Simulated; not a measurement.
# TaOF3: a spread of methods and bases

How do the results and run time of TaOF3 respond when the settings are drawn wide?

Method: the settings change from run to run; program: unnamed code, Gaussian basis.

**1. The geometry**

An earlier PBE0-D4 in a triple-zeta def2 set relaxation fixed the geometry. Ta takes a core potential in def2 sets; no spin-orbit term is included.

5 atoms, charge 0, spin multiplicity 1.

Atoms are counted from 1 here; the program's logs count them from 0.

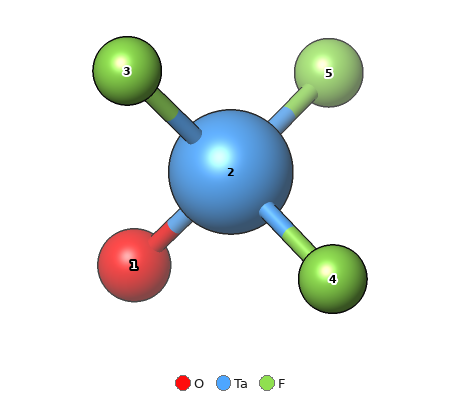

The geometry (oxygen red, tantalum blue, fluorine green); atoms are numbered from 1 in the order of the file.

**2. rPW86-PBE/def2-TZVP**

This run has charge +1, multiplicity 2, atoms shaken by 0.15 Å, finite nuclei, D3(BJ) with three-body dispersion.

The input, in.yaml:

```yaml
crystal:
  periodic: [false, false, false]
  atoms:
    - {symbol: O, position_ang: [-0.749346, -0.190143, 1.130818]}
    - {symbol: Ta, position_ang: [0.140378, -0.230172, 0.081993]}
    - {symbol: F, position_ang: [1.284670, -1.149329, 0.297439]}
    - {symbol: F, position_ang: [-1.156549, -0.642377, -1.089661]}
    - {symbol: F, position_ang: [0.581405, 1.516351, -0.321250]}
basis:
  gaussian: {orbitals: def2-TZVP, nuclear_model: gaussian}
total_charge: 1
magnetization: {spin_polarized: true, initial_magnetization: 1}
hamiltonian: {xc: {name: rPW86-PBE}, dispersion: d3bjatm}
output: {forces: true}
```

Run with:

```sh
> dft run in.yaml --threads 4 --pin off --events-out ev --progress --plain --max-ram 10444MiB
```

The log of the run:

```text
Functional definition: rPW86-PBE
  name "rPW86-PBE"
  cite "Murray, Lee & Langreth, J. Chem. Theory Comput. 5, 2754 (2009) doi:10.1021/ct900365q"
  cite "Perdew, Burke & Ernzerhof, Phys. Rev. Lett. 77, 3865 (1996) doi:10.1103/PhysRevLett.77.3865"
  parent pbe
  exchange = rpw86_x
  correlation = pbe_c
956 factors; their error is unknown
mean field evaluation 1: about -11734.4674 eV, gradient 9.3e1 eV
mean field evaluation 2: about -11591.4447 eV, gradient 2.2e2 eV
mean field evaluation 4: about -11747.1269 eV, gradient 5.4e1 eV
mean field evaluation 8: about -11757.4023 eV, gradient 5.2e0 eV
mean field evaluation 16: about -11757.5031 eV, gradient 3.9e-3 eV
mean field evaluation 32: about -11756.7314 eV, gradient 9.7e0 eV
mean field -11757.50311164 eV, -432.0802698309 hartree, gradient 1.8e-5 eV, S^2 0.752031; 6 other end points of the search recorded, 0 dependent functions left out
the calculation of the forces begins
reference -11757.50319820 eV, -432.0802730121 hartree; 24, 23 occupied and 140, 141 virtual orbitals, 956 factors
Total energy: -11757.57965945 eV, -432.0830829110 hartree
Atom 0 at    -0.749346    -0.190143     1.130818 Å, force   -28.522073     1.088352    36.257454 eV/Å
Atom 1 at     0.140378    -0.230172     0.081993 Å, force     3.527792    19.608866   -37.741219 eV/Å
Atom 2 at     1.284670    -1.149329     0.297439 Å, force    26.432431   -21.669582     5.371398 eV/Å
Atom 3 at    -1.156549    -0.642377    -1.089661 Å, force    -2.445174    -1.533562    -3.490399 eV/Å
Atom 4 at     0.581405     1.516351    -0.321250 Å, force     1.007023     2.505927    -0.397234 eV/Å
Dipole moment:     0.268338    -0.251079     0.237747 e Å
```

Wall time 8 s (4 threads of Intel Xeon Platinum 8259CL at 2.50GHz, shared host); peak memory 0.44 GiB.

Largest force 46.144 eV/Å, ⟨S²⟩ 0.752.

**3. B2PLYP/def2-SVPD**

Set apart from the defaults: atoms shaken by 0.08 Å.

The input, in.yaml:

```yaml
crystal:
  periodic: [false, false, false]
  atoms:
    - {symbol: O, position_ang: [-0.638834, -0.021935, 1.610035]}
    - {symbol: Ta, position_ang: [-0.031098, -0.085400, 0.072269]}
    - {symbol: F, position_ang: [1.665904, -1.043128, 0.005169]}
    - {symbol: F, position_ang: [-1.198549, -0.738031, -1.244345]}
    - {symbol: F, position_ang: [0.274619, 1.866942, -0.405415]}
basis:
  gaussian: {orbitals: def2-SVPD}
hamiltonian: {xc: {name: B2PLYP}}
```

Same command.

The log of the run, shortened:

```text
Functional definition: B2PLYP
  name "B2PLYP"
  cite "Grimme, J. Chem. Phys. 124, 034108 (2006) doi:10.1063/1.2148954"
  cite "Becke, Phys. Rev. A 38, 3098 (1988) doi:10.1103/PhysRevA.38.3098"
  cite "Lee, Yang & Parr, Phys. Rev. B 37, 785 (1988) doi:10.1103/PhysRevB.37.785"
[...]
1204 factors; integrals over basis functions are off by at most 3.1e-4 eV
[...]
mean field -11728.06995520 eV, -430.9986212821 hartree, gradient 6.9e-6 eV, S^2 0.000000; 0 other end points of the search recorded, 0 dependent functions left out
4 core orbitals not correlated: weight in the atoms' cores, before any rotation towards them, 1.000 or more for the frozen orbitals, at most 0.000 for the correlated occupied ones
reference -11728.07012477 eV, -430.9986275137 hartree; 20, 20 occupied and 103, 103 virtual orbitals, 1204 factors
second order -37.43824038 eV of doubles, -0.00000000 eV of singles
Total energy: -11738.17844967 eV, -431.3701016022 hartree
```

It took 2.5 s on 4 threads of Intel Xeon Platinum 8259CL at 2.50GHz, shared host; peak memory 0.37 GiB.

**4. wPBEh/def2-TZVP**

Options: a point charge of 0.50 e beside it.

The input, in.yaml:

```yaml
crystal:
  periodic: [false, false, false]
  atoms:
    - {symbol: O, position_ang: [-0.720865, -0.081524, 1.531237]}
    - {symbol: Ta, position_ang: [0.010402, -0.014735, -0.009069]}
    - {symbol: F, position_ang: [1.538023, -1.086757, 0.041152]}
    - {symbol: F, position_ang: [-1.225120, -0.658137, -1.251983]}
    - {symbol: F, position_ang: [0.447461, 1.767454, -0.352738]}
basis:
  gaussian: {orbitals: def2-TZVP, point_charges: [{charge: 0.50, position_ang: [4.366, -0.749, 0.260]}]}
hamiltonian: {xc: {name: wPBEh}}
output: {forces: true}
```

Launched as before.

The log of the run, shortened:

```text
Functional definition: wPBEh
  name "wPBEh"
  cite "Heyd, Scuseria & Ernzerhof, J. Chem. Phys. 118, 8207 (2003) doi:10.1063/1.1564060"
  cite "Krukau, Vydrov, Izmaylov & Scuseria, J. Chem. Phys. 125, 224106 (2006) doi:10.1063/1.2404663"
  cite "Heyd & Scuseria, J. Chem. Phys. 120, 7274 (2004) doi:10.1063/1.1668634"
  cite "Ernzerhof & Perdew, J. Chem. Phys. 109, 3313 (1998) doi:10.1063/1.476928"
  cite "Perdew, Burke & Ernzerhof, Phys. Rev. Lett. 77, 3865 (1996) doi:10.1103/PhysRevLett.77.3865"
  parent pbe
[...]
1027 factors; their error is unknown
74 factors; integrals over basis functions are off by at most 4.2e-7 eV
[...]
mean field -11752.41335313 eV, -431.8932246556 hartree, gradient 5.3e-5 eV, S^2 0.000000; 0 other end points of the search recorded, 0 dependent functions left out
[...]
reference -11752.41339646 eV, -431.8932262479 hartree; 24, 24 occupied and 140, 140 virtual orbitals, 1027 factors
Total energy: -11752.41339646 eV, -431.8932262479 hartree
Atom 0 at    -0.720865    -0.081524     1.531237 Å, force     0.135652    -0.008042    -0.071972 eV/Å
Atom 1 at     0.010402    -0.014735    -0.009069 Å, force    -1.065968     0.312328    -0.098322 eV/Å
Atom 2 at     1.538023    -1.086757     0.041152 Å, force     0.775460    -0.251349     0.042847 eV/Å
Atom 3 at    -1.225120    -0.658137    -1.251983 Å, force     0.119097     0.031168     0.096795 eV/Å
Atom 4 at     0.447461     1.767454    -0.352738 Å, force     0.107675    -0.028232     0.022583 eV/Å
Dipole moment:     0.022964     0.046375    -0.328945 e Å
```

Run time: 2 s. Hardware: 4 threads of Intel Xeon Platinum 8259CL at 2.50GHz, shared host; peak memory 0.37 GiB.

Largest force 1.115 eV/Å, dipole 1.60 D.

**5. B97/def2-SVPD**

Options: atoms shaken by 0.03 Å.

The input, in.yaml:

```yaml
crystal:
  periodic: [false, false, false]
  atoms:
    - {symbol: O, position_ang: [-0.773214, -0.124017, 1.546356]}
    - {symbol: Ta, position_ang: [0.029885, 0.005899, -0.038452]}
    - {symbol: F, position_ang: [1.552484, -1.057884, 0.064999]}
    - {symbol: F, position_ang: [-1.182069, -0.677919, -1.222779]}
    - {symbol: F, position_ang: [0.436133, 1.773286, -0.332662]}
basis:
  gaussian: {orbitals: def2-SVPD}
hamiltonian: {xc: {name: B97}}
output: {forces: true}
```

Launched as before.

The log of the run, shortened:

```text
Functional definition: B97
  name "B97"
  cite "Becke, J. Chem. Phys. 107, 8554 (1997) doi:10.1063/1.475007"
[...]
      + integral(e_c_pw_opposite_spin*poly(b97_u_opposite, cos0, cos1, cos2))
1087 factors; their error is unknown
[...]
mean field -11746.02723338 eV, -431.6585390836 hartree, gradient 6.1e-5 eV, S^2 0.000000; 0 other end points of the search recorded, 0 dependent functions left out
[...]
reference -11746.02726396 eV, -431.6585402071 hartree; 24, 24 occupied and 103, 103 virtual orbitals, 1087 factors
Total energy: -11746.02726396 eV, -431.6585402071 hartree
Atom 0 at    -0.773214    -0.124017     1.546356 Å, force     1.322277     0.355301    -2.455122 eV/Å
Atom 1 at     0.029885     0.005899    -0.038452 Å, force    -1.218394    -0.923476     4.316401 eV/Å
Atom 2 at     1.552484    -1.057884     0.064999 Å, force     0.743155    -0.448136    -0.069386 eV/Å
Atom 3 at    -1.182069    -0.677919    -1.222779 Å, force    -1.204023    -0.646842    -1.455478 eV/Å
Atom 4 at     0.436133     1.773286    -0.332662 Å, force     0.356985     1.663153    -0.336414 eV/Å
Dipole moment:     0.209979     0.075459    -0.486661 e Å
```

It took 3.1 s on 4 threads of Intel Xeon Platinum 8259CL at 2.50GHz, shared host; peak memory 0.36 GiB.

Largest force 4.579 eV/Å, dipole 2.57 D.

**6. B3LYP/def2-mTZVP**

Set apart from the defaults: charge -1, multiplicity 2, a grid of angular degree 11, finite nuclei, D3(BJ) dispersion.

The input, in.yaml:

```yaml
crystal:
  periodic: [false, false, false]
  atoms:
    - {symbol: O, position_ang: [-0.720865, -0.081524, 1.531237]}
    - {symbol: Ta, position_ang: [0.010402, -0.014735, -0.009069]}
    - {symbol: F, position_ang: [1.538023, -1.086757, 0.041152]}
    - {symbol: F, position_ang: [-1.225120, -0.658137, -1.251983]}
    - {symbol: F, position_ang: [0.447461, 1.767454, -0.352738]}
basis:
  gaussian: {orbitals: def2-mTZVP, final_grid: {core_spheres: 5, valence_spheres: 4, degree: 11}, nuclear_model: gaussian}
total_charge: -1
magnetization: {spin_polarized: true, initial_magnetization: 1}
hamiltonian: {xc: {name: B3LYP}, dispersion: d3bj}
```

Same command.

The log of the run, shortened:

```text
Functional definition: B3LYP
  name "B3LYP"
  cite "Stephens, Devlin, Chabalowski & Frisch, J. Phys. Chem. 98, 11623 (1994) doi:10.1021/j100096a001"
  cite "Becke, Phys. Rev. A 38, 3098 (1988) doi:10.1103/PhysRevA.38.3098"
  cite "Lee, Yang & Parr, Phys. Rev. B 37, 785 (1988) doi:10.1103/PhysRevB.37.785"
  cite "Vosko, Wilk & Nusair, Can. J. Phys. 58, 1200 (1980) doi:10.1139/p80-159"
[...]
945 factors; their error is unknown
[...]
mean field -11760.84205285 eV, -432.2029736571 hartree, gradient 9.2e-6 eV, S^2 0.750783; 6 other end points of the search recorded, 0 dependent functions left out
reference -11760.84228429 eV, -432.2029821624 hartree; 25, 24 occupied and 92, 93 virtual orbitals, 945 factors
Total energy: -11760.98358287 eV, -432.2081747893 hartree
```

It took 14 s on 4 threads of Intel Xeon Platinum 8259CL at 2.50GHz, shared host; peak memory 0.42 GiB.

⟨S²⟩ 0.751.

**7. r2SCAN/x2c-TZVPPall**

Options: D3(BJ) with three-body dispersion.

Edit in.yaml of step 6 so:

```diff
@@ -9,5 +9,4 @@
 basis:
-  gaussian: {orbitals: def2-mTZVP, final_grid: {core_spheres: 5, valence_spheres: 4, degree: 11}, nuclear_model: gaussian}
-total_charge: -1
-magnetization: {spin_polarized: true, initial_magnetization: 1}
-hamiltonian: {xc: {name: B3LYP}, dispersion: d3bj}
+  gaussian: {orbitals: x2c-TZVPPall}
+hamiltonian: {xc: {name: r2SCAN}, dispersion: d3bjatm}
+output: {forces: true}
```

Launched as before.

The log of the run, shortened:

```text
Functional definition: r2SCAN
  name "r2SCAN"
  cite "Furness, Kaplan, Ning, Perdew & Sun, J. Phys. Chem. Lett. 11, 8208 (2020) doi:10.1021/acs.jpclett.0c02405"
  cite "Furness, Kaplan, Ning, Perdew & Sun, J. Phys. Chem. Lett. 11, 9248 (2020) doi:10.1021/acs.jpclett.0c03077"
  parent r2scan
[...]
1441 factors; their error is unknown
[...]
mean field -434910.78229090 eV, -15982.6764560746 hartree, gradient 1.3e-5 eV, S^2 0.000000; 0 other end points of the search recorded, 0 dependent functions left out
[...]
reference -434910.78231671 eV, -15982.6764570229 hartree; 54, 54 occupied and 167, 167 virtual orbitals, 1441 factors
Total energy: -434910.80121350 eV, -15982.6771514671 hartree
Relativity: scalar
Atom 0 at    -0.720865    -0.081524     1.531237 Å, force    -0.029214    -0.002718     0.061646 eV/Å
Atom 1 at     0.010402    -0.014735    -0.009069 Å, force     0.150345     0.014093    -0.317526 eV/Å
Atom 2 at     1.538023    -1.086757     0.041152 Å, force    -0.234685     0.161785     0.000191 eV/Å
Atom 3 at    -1.225120    -0.658137    -1.251983 Å, force     0.183257     0.096884     0.195845 eV/Å
Atom 4 at     0.447461     1.767454    -0.352738 Å, force    -0.069703    -0.270044     0.059845 eV/Å
Dipole moment:     0.155484     0.014151    -0.327358 e Å
```

It took 5.5 s on 4 threads of Intel Xeon Platinum 8259CL at 2.50GHz, shared host; peak memory 0.44 GiB.

Largest force 0.352 eV/Å, dipole 1.74 D.

**8. SVWN5/def2-SVPD**

Options: a point charge of 0.50 e beside it.

Edit in.yaml of step 7 so:

```diff
@@ -9,4 +9,3 @@
 basis:
-  gaussian: {orbitals: x2c-TZVPPall}
-hamiltonian: {xc: {name: r2SCAN}, dispersion: d3bjatm}
-output: {forces: true}
+  gaussian: {orbitals: def2-SVPD, point_charges: [{charge: 0.50, position_ang: [5.626, -0.416, 0.599]}]}
+hamiltonian: {xc: {name: SVWN5}}
```

The command is unchanged.

The log of the run:

```text
Functional definition: SVWN5
  name "SVWN5"
  cite "Dirac, Proc. Camb. Phil. Soc. 26, 376 (1930) doi:10.1017/S0305004100016108"
  cite "Slater, Phys. Rev. 81, 385 (1951) doi:10.1103/PhysRev.81.385"
  cite "Vosko, Wilk & Nusair, Can. J. Phys. 58, 1200 (1980) doi:10.1139/p80-159"
  exchange = slater_x
  correlation = vwn5_c
1056 factors; their error is unknown
mean field evaluation 1: about -11666.0288 eV, gradient 9.4e1 eV
mean field evaluation 2: about -11447.4711 eV, gradient 2.9e2 eV
mean field evaluation 4: about -11675.6773 eV, gradient 5.8e1 eV
mean field evaluation 8: about -11681.4401 eV, gradient 1.4e0 eV
mean field evaluation 16: about -11681.3943 eV, gradient 5.4e-4 eV
mean field -11681.39428479 eV, -429.2833220325 hartree, gradient 2.0e-5 eV, S^2 0.000000; 0 other end points of the search recorded, 0 dependent functions left out
reference -11681.39432931 eV, -429.2833236686 hartree; 24, 24 occupied and 103, 103 virtual orbitals, 1056 factors
Total energy: -11681.39432931 eV, -429.2833236686 hartree
```

Run time: 0.65 s. Hardware: 4 threads of Intel Xeon Platinum 8259CL at 2.50GHz, shared host.

**9. SPW92/def2-SVPD**

Options: charge +1, multiplicity 2, finite nuclei, relativity set to scalar.

Edit in.yaml of step 8 so:

```diff
@@ -9,3 +9,6 @@
 basis:
-  gaussian: {orbitals: def2-SVPD, point_charges: [{charge: 0.50, position_ang: [5.626, -0.416, 0.599]}]}
-hamiltonian: {xc: {name: SVWN5}}
+  gaussian: {orbitals: def2-SVPD, nuclear_model: gaussian}
+total_charge: 1
+magnetization: {spin_polarized: true, initial_magnetization: 1}
+hamiltonian: {xc: {name: SPW92}, pseudopotentials: {relativity: scalar}}
+output: {forces: true}
```

Same command.

The log of the run, shortened:

```text
Functional definition: SPW92
  name "SPW92"
  cite "Dirac, Proc. Camb. Phil. Soc. 26, 376 (1930) doi:10.1017/S0305004100016108"
  cite "Slater, Phys. Rev. 81, 385 (1951) doi:10.1103/PhysRev.81.385"
  cite "Perdew & Wang, Phys. Rev. B 45, 13244 (1992) doi:10.1103/PhysRevB.45.13244"
[...]
1056 factors; their error is unknown
[...]
mean field -11676.02468726 eV, -429.0859929629 hartree, gradient 1.6e-6 eV, S^2 0.754105; 18 other end points of the search recorded, 0 dependent functions left out
[...]
reference -11676.02473878 eV, -429.0859948562 hartree; 24, 23 occupied and 103, 104 virtual orbitals, 1056 factors
Total energy: -11676.02473878 eV, -429.0859948562 hartree
Relativity: scalar
Atom 0 at    -0.720865    -0.081524     1.531237 Å, force    -2.371716    -0.284515     5.178802 eV/Å
Atom 1 at     0.010402    -0.014735    -0.009069 Å, force     3.106488     0.234735    -6.411155 eV/Å
Atom 2 at     1.538023    -1.086757     0.041152 Å, force    -0.856564     0.497112     0.252368 eV/Å
Atom 3 at    -1.225120    -0.658137    -1.251983 Å, force     0.533251     0.461368     0.743947 eV/Å
Atom 4 at     0.447461     1.767454    -0.352738 Å, force    -0.411459    -0.908700     0.236038 eV/Å
Dipole moment:    -0.014748    -0.018184     0.076510 e Å
```

It took 9 s on 4 threads of Intel Xeon Platinum 8259CL at 2.50GHz, shared host; peak memory 0.35 GiB.

Largest force 7.128 eV/Å, ⟨S²⟩ 0.754.

**10. The runs in one table**

```tsv
level	charge	multiplicity	geometry	functions	energy (eV)	time
rPW86-PBE/def2-TZVP	1	2	shaken	164	-11757.580	8 s
B2PLYP/def2-SVPD	0	1	shaken	127	-11738.178	2.5 s
wPBEh/def2-TZVP	0	1	relaxed, point charge	164	-11752.413	2 s
B97/def2-SVPD	0	1	shaken	127	-11746.027	3.1 s
B3LYP/def2-mTZVP	-1	2	relaxed	117	-11760.984	14 s
r2SCAN/x2c-TZVPPall	0	1	relaxed	221	-434910.801	5.5 s
SVWN5/def2-SVPD	0	1	relaxed, point charge	127	-11681.394	0.65 s
SPW92/def2-SVPD	1	2	relaxed	127	-11676.025	9 s
```

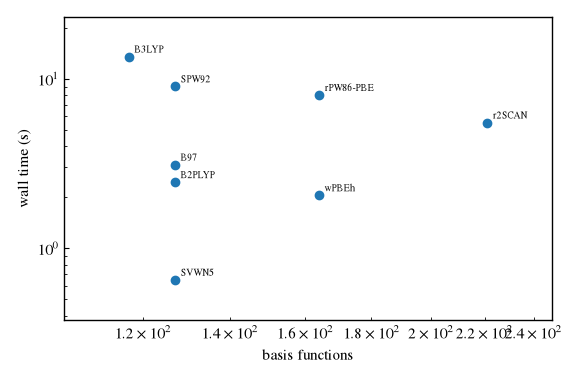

Wall time against the number of basis functions (shared host).

**11. Results**

| quantity | value |
| --- | --- |
| runs | 8 |
| quickest | SVWN5/def2-SVPD, 0.65 s |
| slowest | B3LYP/def2-mTZVP, 14 s |

In words: The runs differ in state or geometry as well as level, so their energies can't be set against each other. B3LYP/def2-mTZVP took 21 times as long as SVWN5/def2-SVPD. The jobs differ in tasks and options as well as level. At the PBE0-D4/def2-TZVP geometry and in the same state, runs without warnings or point charges leave forces up to 0.35 eV/Å (r2SCAN/x2c-TZVPPall), against 4.6 eV/Å where the atoms were moved.
